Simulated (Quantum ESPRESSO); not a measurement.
## Band-structure run, with input and output: BAs (part 1 of 2)

System: BAs (F-43m, 2 atoms in the cell).
Method: Kohn-Sham DFT of a periodic cell, PBE, spin-orbit coupling, PseudoDojo 0.4 FR PBE standard, no spin polarisation (Quantum ESPRESSO 7.5).

The structure derives from an entry of the Crystallography Open Database.

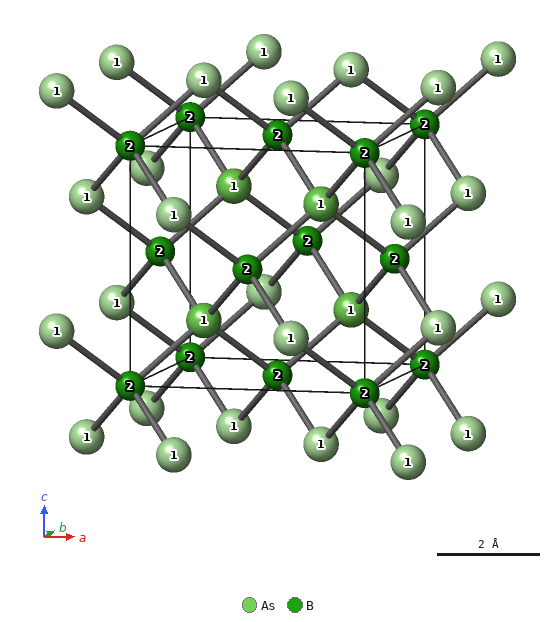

The structure as given in the input (ball-and-stick view of the cell 4 times as large as that of the calculation, set on its symmetry axes, seen at an oblique angle; neighbours outside the cell are drawn fainter; atoms are numbered from 1 in the order of the input). Near neighbours in the crystal (not all of them lie inside the picture): As has 4 B at 2.07 Å; B has 4 As at 2.07 Å.

**Input**
```
&CONTROL
  calculation = 'scf'
  prefix = 'pwscf'
  outdir = './tmp'
  pseudo_dir = './pseudo'
  tprnfor = .true.
  tstress = .true.
  disk_io = 'low'
/
&SYSTEM
  ibrav = 0
  nat = 2
  ntyp = 2
  ecutwfc = 84
  nbnd = 30
  occupations = 'smearing'
  smearing = 'fd'
  degauss = 0.00367493
  noncolin = .true.
  lspinorb = .true.
/
&ELECTRONS
  conv_thr = 4d-10
  electron_maxstep = 120
  mixing_beta = 0.5
/
ATOMIC_SPECIES
As    74.9216 As.upf
B     10.8100 B.upf
CELL_PARAMETERS angstrom
   0.0000000000    2.3885000000    2.3885000000
   2.3885000000    0.0000000000    2.3885000000
   2.3885000000    2.3885000000    0.0000000000
ATOMIC_POSITIONS crystal
As     0.7500000000    0.7500000000    0.7500000000
B      0.0000000000    0.0000000000    0.0000000000
K_POINTS automatic
10 10 10 0 0 0
```

**File bands.in**
```
&CONTROL
  calculation = 'bands'
  prefix = 'pwscf'
  outdir = './tmp'
  pseudo_dir = './pseudo'
  disk_io = 'low'
  verbosity = 'high'
/
&SYSTEM
  ibrav = 0
  nat = 2
  ntyp = 2
  ecutwfc = 84
  nbnd = 30
  occupations = 'smearing'
  smearing = 'fd'
  degauss = 0.00367493
  noncolin = .true.
  lspinorb = .true.
/
&ELECTRONS
  conv_thr = 1d-08
  electron_maxstep = 120
  mixing_beta = 0.5
  diago_full_acc = .true.
/
ATOMIC_SPECIES
As    74.9216 As.upf
B     10.8100 B.upf
CELL_PARAMETERS angstrom
   0.0000000000    2.3885000000    2.3885000000
   2.3885000000    0.0000000000    2.3885000000
   2.3885000000    2.3885000000    0.0000000000
ATOMIC_POSITIONS crystal
As     0.7500000000    0.7500000000    0.7500000000
B      0.0000000000    0.0000000000    0.0000000000
K_POINTS crystal
60
 0.0000000000  0.0000000000  0.0000000000 1
 0.0625000000  0.0000000000  0.0625000000 1
 0.1250000000  0.0000000000  0.1250000000 1
 0.1875000000  0.0000000000  0.1875000000 1
 0.2500000000  0.0000000000  0.2500000000 1
 0.3125000000  0.0000000000  0.3125000000 1
 0.3750000000  0.0000000000  0.3750000000 1
 0.4375000000  0.0000000000  0.4375000000 1
 0.5000000000  0.0000000000  0.5000000000 1
 0.5000000000  0.0625000000  0.5625000000 1
 0.5000000000  0.1250000000  0.6250000000 1
 0.5000000000  0.1875000000  0.6875000000 1
 0.5000000000  0.2500000000  0.7500000000 1
 0.4375000000  0.3125000000  0.7500000000 1
 0.3750000000  0.3750000000  0.7500000000 1
 0.3375000000  0.3375000000  0.6750000000 1
 0.3000000000  0.3000000000  0.6000000000 1
 0.2625000000  0.2625000000  0.5250000000 1
 0.2250000000  0.2250000000  0.4500000000 1
 0.1875000000  0.1875000000  0.3750000000 1
 0.1500000000  0.1500000000  0.3000000000 1
 0.1125000000  0.1125000000  0.2250000000 1
 0.0750000000  0.0750000000  0.1500000000 1
 0.0375000000  0.0375000000  0.0750000000 1
 0.0000000000  0.0000000000  0.0000000000 1
 0.0625000000  0.0625000000  0.0625000000 1
 0.1250000000  0.1250000000  0.1250000000 1
 0.1875000000  0.1875000000  0.1875000000 1
 0.2500000000  0.2500000000  0.2500000000 1
 0.3125000000  0.3125000000  0.3125000000 1
 0.3750000000  0.3750000000  0.3750000000 1
 0.4375000000  0.4375000000  0.4375000000 1
 0.5000000000  0.5000000000  0.5000000000 1
 0.5250000000  0.4500000000  0.5250000000 1
 0.5500000000  0.4000000000  0.5500000000 1
 0.5750000000  0.3500000000  0.5750000000 1
 0.6000000000  0.3000000000  0.6000000000 1
 0.6250000000  0.2500000000  0.6250000000 1
 0.5833333333  0.2500000000  0.6666666667 1
 0.5416666667  0.2500000000  0.7083333333 1
 0.5000000000  0.2500000000  0.7500000000 1
 0.5000000000  0.2857142857  0.7142857143 1
 0.5000000000  0.3214285714  0.6785714286 1
 0.5000000000  0.3571428571  0.6428571429 1
 0.5000000000  0.3928571429  0.6071428571 1
 0.5000000000  0.4285714286  0.5714285714 1
 0.5000000000  0.4642857143  0.5357142857 1
 0.5000000000  0.5000000000  0.5000000000 1
 0.4821428571  0.4821428571  0.5357142857 1
 0.4642857143  0.4642857143  0.5714285714 1
 0.4464285714  0.4464285714  0.6071428571 1
 0.4285714286  0.4285714286  0.6428571429 1
 0.4107142857  0.4107142857  0.6785714286 1
 0.3928571429  0.3928571429  0.7142857143 1
 0.3750000000  0.3750000000  0.7500000000 1
 0.6250000000  0.2500000000  0.6250000000 1
 0.5937500000  0.1875000000  0.5937500000 1
 0.5625000000  0.1250000000  0.5625000000 1
 0.5312500000  0.0625000000  0.5312500000 1
 0.5000000000  0.0000000000  0.5000000000 1
```

Run as:
```bash
OMP_NUM_THREADS=1 pw.x -in pw.in > pw.out
OMP_NUM_THREADS=1 pw.x -in bands.in > bands.out
```

**The program's output**
```
This program is part of the open-source Quantum ESPRESSO suite
     for quantum simulation of materials; please cite
         "P. Giannozzi et al., J. Phys.:Condens. Matter 21 395502 (2009);
         "P. Giannozzi et al., J. Phys.:Condens. Matter 29 465901 (2017);
         "P. Giannozzi et al., J. Chem. Phys. 152 154105 (2020);
          URL
     in publications or presentations arising from this work. More details at

     Message from routine setup:
     using ibrav=0 with symmetry is DISCOURAGED, use correct ibrav instead

     G-vector sticks info
     --------------------
     sticks:   dense  smooth     PW     G-vecs:    dense   smooth      PW
     Sum         955     955    283                19195    19195    3143

     Using Slab Decomposition

     bravais-lattice index     =            0
     lattice parameter (alat)  =       6.3832  a.u.
     unit-cell volume          =     183.9087 (a.u.)^3
     number of atoms/cell      =            2
     number of atomic types    =            2
     number of electrons       =        18.00
     number of Kohn-Sham states=           30
     kinetic-energy cutoff     =      84.0000  Ry
     charge density cutoff     =     336.0000  Ry
     scf convergence threshold =      4.0E-10
     mixing beta               =       0.5000
     number of iterations used =            8  plain     mixing
     Exchange-correlation= PBE
                           (   1   4   3   4   0   0   0)
     Non magnetic calculation with spin-orbit

     celldm(1)=   6.383210  celldm(2)=   0.000000  celldm(3)=   0.000000
     celldm(4)=   0.000000  celldm(5)=   0.000000  celldm(6)=   0.000000

     crystal axes: (cart. coord. in units of alat)
               a(1) = (   0.000000   0.707107   0.707107 )
               a(2) = (   0.707107   0.000000   0.707107 )
               a(3) = (   0.707107   0.707107   0.000000 )

     reciprocal axes: (cart. coord. in units 2 pi/alat)
               b(1) = ( -0.707107  0.707107  0.707107 )
               b(2) = (  0.707107 -0.707107  0.707107 )
               b(3) = (  0.707107  0.707107 -0.707107 )

     PseudoPot. # 1 for As read from file:
     As.upf
     Pseudo is Norm-conserving + core correction, Zval = 15.0
     Generated using ONCVPSP code by D. R. Hamann
     Using radial grid of 1358 points, 10 beta functions with:
                l(1) =   0
                l(2) =   0
                l(3) =   1
                l(4) =   1
                l(5) =   1
                l(6) =   1
                l(7) =   2
                l(8) =   2
                l(9) =   2
               l(10) =   2

     PseudoPot. # 2 for B  read from file:
     B.upf
     Pseudo is Norm-conserving + core correction, Zval =  3.0
     Generated using ONCVPSP code by D. R. Hamann
     Using radial grid of 1534 points,  6 beta functions with:
                l(1) =   0
                l(2) =   0
                l(3) =   1
                l(4) =   1
                l(5) =   1
                l(6) =   1

     atomic species   valence    mass     pseudopotential
     As               15.00    74.92160     As( 1.00)
     B                 3.00    10.81000     B ( 1.00)

     24 Sym. Ops. (no inversion) found

   Cartesian axes

     site n.     atom                  positions (alat units)
         1        As     tau(   1) = (   1.0606602   1.0606602   1.0606602  )
         2        B      tau(   2) = (   0.0000000   0.0000000   0.0000000  )

     number of k points=    47  Fermi-Dirac smearing, width (Ry)=  0.0037
                       cart. coord. in units 2pi/alat
        k(    1) = (   0.0000000   0.0000000   0.0000000), wk =   0.0010000
        k(    2) = (   0.0707107   0.0707107  -0.0707107), wk =   0.0080000
        k(    3) = (   0.1414214   0.1414214  -0.1414214), wk =   0.0080000
        k(    4) = (   0.2121320   0.2121320  -0.2121320), wk =   0.0080000
        k(    5) = (   0.2828427   0.2828427  -0.2828427), wk =   0.0080000
        k(    6) = (  -0.3535534  -0.3535534   0.3535534), wk =   0.0040000
        k(    7) = (   0.1414214  -0.0000000   0.0000000), wk =   0.0060000
        k(    8) = (   0.2121320   0.0707107  -0.0707107), wk =   0.0240000
        k(    9) = (   0.2828427   0.1414214  -0.1414214), wk =   0.0240000
        k(   10) = (   0.3535534   0.2121320  -0.2121320), wk =   0.0240000
        k(   11) = (  -0.2828427  -0.4242641   0.4242641), wk =   0.0240000
        k(   12) = (  -0.2121320  -0.3535534   0.3535534), wk =   0.0240000
        k(   13) = (  -0.1414214  -0.2828427   0.2828427), wk =   0.0240000
        k(   14) = (  -0.0707107  -0.2121320   0.2121320), wk =   0.0240000
        k(   15) = (   0.0000000  -0.1414214   0.1414214), wk =   0.0120000
        k(   16) = (   0.2828427  -0.0000000   0.0000000), wk =   0.0060000
        k(   17) = (   0.3535534   0.0707107  -0.0707107), wk =   0.0240000
        k(   18) = (   0.4242641   0.1414214  -0.1414214), wk =   0.0240000
        k(   19) = (  -0.2121320  -0.4949747   0.4949747), wk =   0.0240000
        k(   20) = (  -0.1414214  -0.4242641   0.4242641), wk =   0.0240000
        k(   21) = (  -0.0707107  -0.3535534   0.3535534), wk =   0.0240000
        k(   22) = (   0.0000000  -0.2828427   0.2828427), wk =   0.0120000
        k(   23) = (   0.4242641   0.0000000  -0.0000000), wk =   0.0060000
        k(   24) = (   0.4949747   0.0707107  -0.0707107), wk =   0.0240000
        k(   25) = (  -0.1414214  -0.5656854   0.5656854), wk =   0.0240000
        k(   26) = (  -0.0707107  -0.4949747   0.4949747), wk =   0.0240000
        k(   27) = (  -0.0000000  -0.4242641   0.4242641), wk =   0.0120000
        k(   28) = (   0.5656854  -0.0000000   0.0000000), wk =   0.0060000
        k(   29) = (  -0.0707107  -0.6363961   0.6363961), wk =   0.0240000
        k(   30) = (   0.0000000  -0.5656854   0.5656854), wk =   0.0120000
        k(   31) = (  -0.7071068   0.0000000   0.0000000), wk =   0.0030000
        k(   32) = (   0.2828427   0.1414214   0.0000000), wk =   0.0240000
        k(   33) = (   0.3535534   0.2121320  -0.0707107), wk =   0.0480000
        k(   34) = (  -0.2828427  -0.4242641   0.5656854), wk =   0.0480000
        k(   35) = (  -0.2121320  -0.3535534   0.4949747), wk =   0.0240000
        k(   36) = (   0.4242641   0.1414214  -0.0000000), wk =   0.0240000
        k(   37) = (  -0.2121320  -0.4949747   0.6363961), wk =   0.0480000
        k(   38) = (  -0.1414214  -0.4242641   0.5656854), wk =   0.0480000
        k(   39) = (  -0.0707107  -0.3535534   0.4949747), wk =   0.0480000
        k(   40) = (   0.0000000  -0.2828427   0.4242641), wk =   0.0240000
        k(   41) = (  -0.1414214  -0.5656854   0.7071068), wk =   0.0240000
        k(   42) = (  -0.0707107  -0.4949747   0.6363961), wk =   0.0480000
        k(   43) = (  -0.0000000  -0.4242641   0.5656854), wk =   0.0240000
        k(   44) = (  -0.7071068   0.1414214   0.0000000), wk =   0.0120000
        k(   45) = (  -0.1414214  -0.4242641   0.7071068), wk =   0.0240000
        k(   46) = (  -0.0707107  -0.3535534   0.6363961), wk =   0.0240000
        k(   47) = (  -0.7071068   0.2828427   0.0000000), wk =   0.0120000

     Dense  grid:    19195 G-vectors     FFT dimensions: (  40,  40,  40)

     Initial potential from superposition of free atoms

     starting charge      17.9995, renormalised to      18.0000
     Starting wfcs are   26 randomized atomic wfcs +    4 random wfcs

     Self-consistent Calculation

     iteration #  1     ecut=    84.00 Ry     beta= 0.50
     Davidson diagonalization with overlap
     ethr =  1.00E-02,  avg # of iterations =  5.4

     Threshold (ethr) on eigenvalues was too large:
     Diagonalizing with lowered threshold

     Davidson diagonalization with overlap
     ethr =  8.44E-04,  avg # of iterations =  1.1

     total energy              =    -217.93958974 Ry
     estimated scf accuracy    <       0.15313480 Ry

     iteration #  2     ecut=    84.00 Ry     beta= 0.50
     Davidson diagonalization with overlap
     ethr =  8.51E-04,  avg # of iterations =  2.4

     total energy              =    -217.96719103 Ry
     estimated scf accuracy    <       0.01082869 Ry

     iteration #  3     ecut=    84.00 Ry     beta= 0.50
     Davidson diagonalization with overlap
     ethr =  6.02E-05,  avg # of iterations =  4.1

     total energy              =    -217.96802373 Ry
     estimated scf accuracy    <       0.00166553 Ry

     iteration #  4     ecut=    84.00 Ry     beta= 0.50
     Davidson diagonalization with overlap
     ethr =  9.25E-06,  avg # of iterations =  3.2

     total energy              =    -217.96811032 Ry
     estimated scf accuracy    <       0.00003031 Ry

     iteration #  5     ecut=    84.00 Ry     beta= 0.50
     Davidson diagonalization with overlap
     ethr =  1.68E-07,  avg # of iterations =  4.4

     total energy              =    -217.96811676 Ry
     estimated scf accuracy    <       0.00000287 Ry

     iteration #  6     ecut=    84.00 Ry     beta= 0.50
     Davidson diagonalization with overlap
     ethr =  1.60E-08,  avg # of iterations =  1.9

     total energy              =    -217.96811732 Ry
     estimated scf accuracy    <       0.00000013 Ry

     iteration #  7     ecut=    84.00 Ry     beta= 0.50
     Davidson diagonalization with overlap
     ethr =  7.44E-10,  avg # of iterations =  2.0

     total energy              =    -217.96811735 Ry
     estimated scf accuracy    <       0.00000001 Ry

     iteration #  8     ecut=    84.00 Ry     beta= 0.50
     Davidson diagonalization with overlap
     ethr =  7.82E-11,  avg # of iterations =  1.6

     total energy              =    -217.96811735 Ry
     estimated scf accuracy    <          8.2E-10 Ry

     iteration #  9     ecut=    84.00 Ry     beta= 0.50
     Davidson diagonalization with overlap
     ethr =  4.56E-12,  avg # of iterations =  2.2

     End of self-consistent calculation

          k = 0.0000 0.0000 0.0000 (  2421 PWs)   bands (ev):

   -24.9721 -24.9721 -24.9721 -24.9721 -24.2534 -24.2534 -24.2413 -24.2413
   -24.2413 -24.2413  -4.0511  -4.0511  11.2032  11.2032  11.4108  11.4108
    11.4108  11.4108  14.4973  14.4973  14.7118  14.7118  14.7118  14.7118
    16.0344  16.0344  20.9534  20.9534  24.5127  24.5127

          k = 0.0707 0.0707-0.0707 (  2385 PWs)   bands (ev):

   -24.9722 -24.9717 -24.9715 -24.9715 -24.2528 -24.2528 -24.2415 -24.2415
   -24.2409 -24.2404  -3.8870  -3.8870   9.9422   9.9422  10.9808  10.9808
    11.1106  11.1121  14.7555  14.7555  14.9896  14.9896  15.1066  15.1085
    16.9148  16.9148  21.5943  21.5943  23.3805  23.3865

          k = 0.1414 0.1414-0.1414 (  2409 PWs)   bands (ev):

   -24.9720 -24.9712 -24.9699 -24.9699 -24.2512 -24.2512 -24.2418 -24.2418
   -24.2393 -24.2384  -3.4030  -3.4030   7.5873   7.5873  10.4012  10.4012
    10.5387  10.5407  14.5634  14.5634  15.6865  15.6865  15.8191  15.8231
    18.5458  18.5458  22.5973  22.5979  22.6403  22.6502

          k = 0.2121 0.2121-0.2121 (  2397 PWs)   bands (ev):

   -24.9715 -24.9708 -24.9680 -24.9680 -24.2494 -24.2494 -24.2419 -24.2419
   -24.2371 -24.2362  -2.6355  -2.6355   5.3002   5.3002   9.8917   9.8917
    10.0328  10.0347  14.2926  14.2926  16.1022  16.1022  16.2143  16.2183
    19.8220  19.8220  22.7270  22.7270  23.0774  23.0917

          k = 0.2828 0.2828-0.2828 (  2407 PWs)   bands (ev):

   -24.9710 -24.9706 -24.9664 -24.9664 -24.2483 -24.2483 -24.2417 -24.2417
   -24.2351 -24.2346  -1.7177  -1.7177   3.4277   3.4277   9.5649   9.5649
     9.7085   9.7096  14.1100  14.1100  16.1422  16.1422  16.2345  16.2364
    20.2488  20.2488  23.4318  23.4318  24.5935  24.5935

          k =-0.3536-0.3536 0.3536 (  2392 PWs)   bands (ev):

   -24.9707 -24.9707 -24.9658 -24.9658 -24.2480 -24.2480 -24.2416 -24.2416
   -24.2342 -24.2342  -1.1825  -1.1825   2.5686   2.5686   9.4536   9.4536
     9.5986   9.5986  14.0477  14.0477  16.1086  16.1086  16.1945  16.1945
    20.2572  20.2572  24.0857  24.0857  26.0002  26.0003

          k = 0.1414-0.0000 0.0000 (  2381 PWs)   bands (ev):

   -24.9719 -24.9719 -24.9713 -24.9713 -24.2526 -24.2526 -24.2412 -24.2412
   -24.2407 -24.2407  -3.8321  -3.8321  10.2912  10.2912  10.4999  10.4999
    10.5817  10.5817  14.1316  14.1316  15.6357  15.6357  15.7827  15.7827
    16.8017  16.8017  21.8198  21.8198  22.0990  22.0990

          k = 0.2121 0.0707-0.0707 (  2399 PWs)   bands (ev):
```

Run time: the PBE band structure with spin-orbit coupling behind this (2 atoms in its input) needed 3.2 min (wall time) on one thread of Intel Xeon at 2.7 GHz. The host was shared with other jobs.
